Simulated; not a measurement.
# Al₂O₃: band edges and thermopower

Al₂O₃ in the hexagonal space group P6̄m2; a = 2.865 Å and c = 7.980 Å. The bands were computed in Quantum ESPRESSO with PBEsol on 24 × 24 × 6 k-points. The curves assume rigid bands and one relaxation time τ for all carriers.

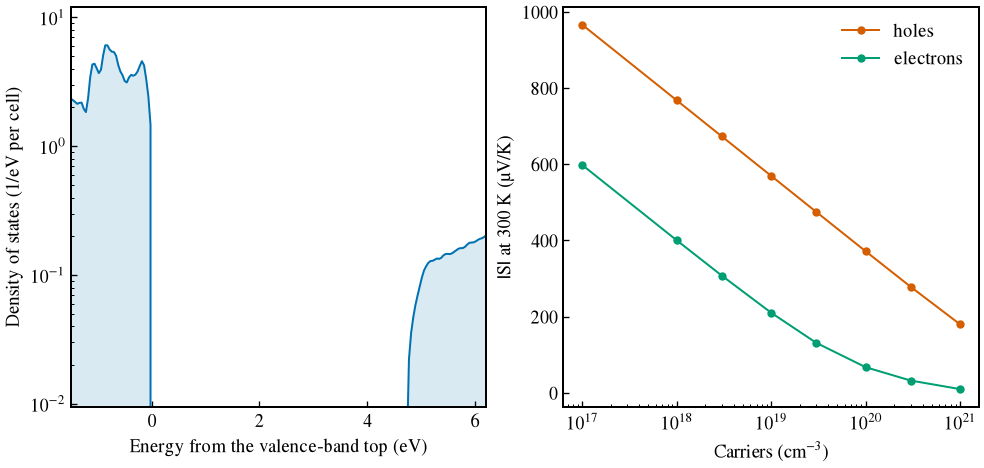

The computed gap is 4.74 eV; gaps from PBEsol are as a rule too small. Within 0.3 eV of the edges of the gap the cell has 1.1 states below and 0.017 above, both spins counted. Where an edge holds more states, the same number of carriers leaves the Fermi level further out of the band, so |S| is larger for holes: 372 against 67 µV/K for electrons at 10²⁰ cm⁻³. A crystal with so wide a gap can hardly be doped like this; the curves show what its bands alone would give. This is not the usual form of Al₂O₃, which has the space group R3̄c.

Wall times in the study that this comes from, which may hold more runs than are used here (Quantum ESPRESSO's pw.x, PBEsol, Al2O3, 5 atoms, cutoff 45 Ry), all on 8 MPI ranks of Arm Neoverse V1, shared host:

| run | k-mesh | dense mesh | runs | wall time |
| --- | --- | --- | --- | --- |
| SCF | 9×9×2 | – | 2 | 3.6 to 3.9 s each |
| cell relaxation | 9×9×2 | – | 1 | 69 s |
| states at fixed density | 24×24×6 | 24×24×6 | 1 | 14 s |
| bands at fixed density | – | – | 4 | 3 to 10 s each |

Each time is that of one step. Some steps read the files of earlier runs, which need not all be listed here.

[This study's Quantum ESPRESSO runs used version 7.5.]
